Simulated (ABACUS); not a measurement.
# AlCo: 7 runs along one coordinate

System: AlCo (2 atoms in the cell).
Method: Kohn-Sham DFT of a periodic cell, PBE, PseudoDojo NC SR 0.4.1 PBE standard, spin-polarised (ABACUS 3.10.1).

The 7 runs differ only in the geometry, by an even scaling of the cell at fixed fractional positions. The structure derives from a Materials Project entry.

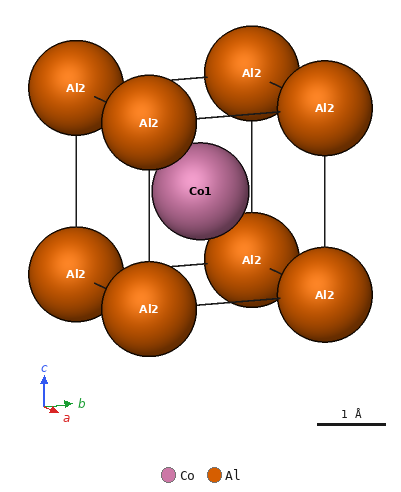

Figure 1. The structure of run 4 (spheres-only view of the cell of the calculation, seen slightly off an axis; atoms are numbered from 1 in the order of the input).

## Input of run 4
```
INPUT_PARAMETERS
suffix              AlCo
calculation         scf
basis_type          pw
pseudo_dir          ./
symmetry            1
dft_functional      pbe
ecutwfc             97
pseudo_rcut         10
nspin               2
nbands              15
ks_solver           dav
smearing_method     fd
smearing_sigma      0.00367493
scf_thr             1e-08
scf_nmax            100
mixing_type         broyden
mixing_beta         0.4
cal_force           1
cal_stress          1
kpar                4
```

## File STRU of run 4
```
ATOMIC_SPECIES
Co 58.9332 Co.upf
Al 26.9815 Al.upf

LATTICE_CONSTANT
1.8897261246

LATTICE_VECTORS
2.8194032100 0.0000000000 0.0000000000
0.0000000000 2.8194032100 0.0000000000
0.0000000000 0.0000000000 2.8194032100

ATOMIC_POSITIONS
Direct

Co
0.0
1
0.5000000000 0.5000000000 0.5000000000 1 1 1 mag 2

Al
0.0
1
0.0000000000 0.0000000000 0.0000000000 1 1 1 mag 0
```

## File KPT of run 4
```
K_POINTS
0
Gamma
9 9 9 0 0 0
```

Command:
```bash
OMP_NUM_THREADS=1 mpirun -np 4 abacus > log
```

Run 3 differs from it as follows:
```diff
-2.8194032100 0.0000000000 0.0000000000
-0.0000000000 2.8194032100 0.0000000000
-0.0000000000 0.0000000000 2.8194032100
+2.8004804707 0.0000000000 0.0000000000
+0.0000000000 2.8004804707 0.0000000000
+0.0000000000 0.0000000000 2.8004804707
```

## Results, with one run withheld

```csv
run,volume per atom (Å³),"free energy per atom, from the lowest run given (meV)",pressure (GPa)
1,10.533,63.85,21.01
2,10.758,38.17,15.69
3,10.982,?,?
4,11.206,7.46,6.55
5,11.430,1.12,2.63
6,11.654,0.00,−0.95
7,11.878,3.61,−4.16
```

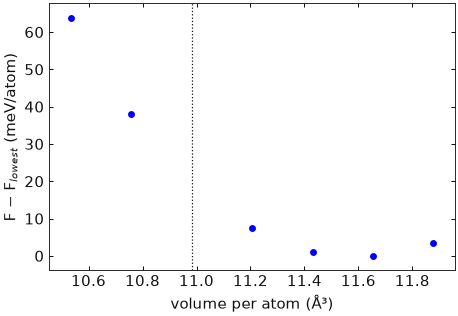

Figure 2. Free energy per atom of the runs given; the dotted line marks run 3.

What should run 3 give?

A cubic polynomial in V^(−2/3) (the Birch–Murnaghan form), fitted to the 6 runs given, misses them by at most 0.02 meV per atom. With x = V^(−2/3) − 0.19945 Å⁻², it reads F = 6.6619 + 3254.4 x + 3.8619e+05 x² + 32787 x³ (meV per atom). At run 3 it gives 19.63 meV per atom, and the run itself gives 19.60. The slope of the fit gives a pressure −dF/dV of 10.89 GPa there, and the run prints 10.89 GPa. The fit has its minimum at 11.592 Å³ per atom, where V d²F/dV² gives 181 GPa: the bulk modulus at this level, since symmetry fixes the shape and the positions.

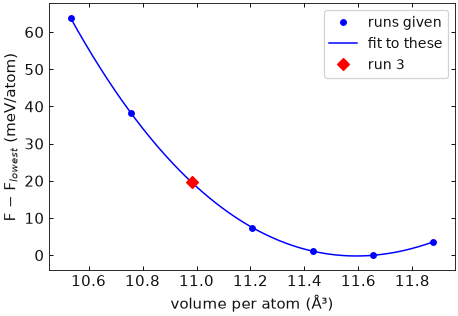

Figure 3. The fit and the withheld run.

## Some lines of the output (run 3)
```
[...]
 E_Fermi        1.1894905618         16.1838493573
 E_Fermi        1.1358330786         15.4538018455
 E_Fermi        1.1509988237         15.6601423940
 E_Fermi        1.1494546111         15.6391323032
 E_Fermi        1.1493371484         15.6375341411
 E_Fermi        1.1488982587         15.6315627403
 E_Fermi        1.1488341562         15.6306905816
 E_Fermi        1.1488209541         15.6305109579
 E_KS(sigma->0) -310.7915893903      -4228.5365061850
 E_Fermi        1.1488226679         15.6305342743
 final etot is -4228.5385515 eV
 EFERMI = 15.630534274 eV
 TOTAL-PRESSURE: 108.859747 KBAR
 !FINAL_ETOT_IS -4228.5385515134385059 eV
```

Wall-clock times with 2 atoms in the input: PBE equation of state (6 runs), 18 to 21 s each on 4 MPI ranks of Intel Xeon Platinum 8488C (Sapphire Rapids); PBE single point, 21 s on 4 MPI ranks of Intel Xeon Platinum 8259CL (Skylake/Cascade Lake). The times give a sense of scale, and aren't a controlled comparison. The hosts were shared, so the times are rough.
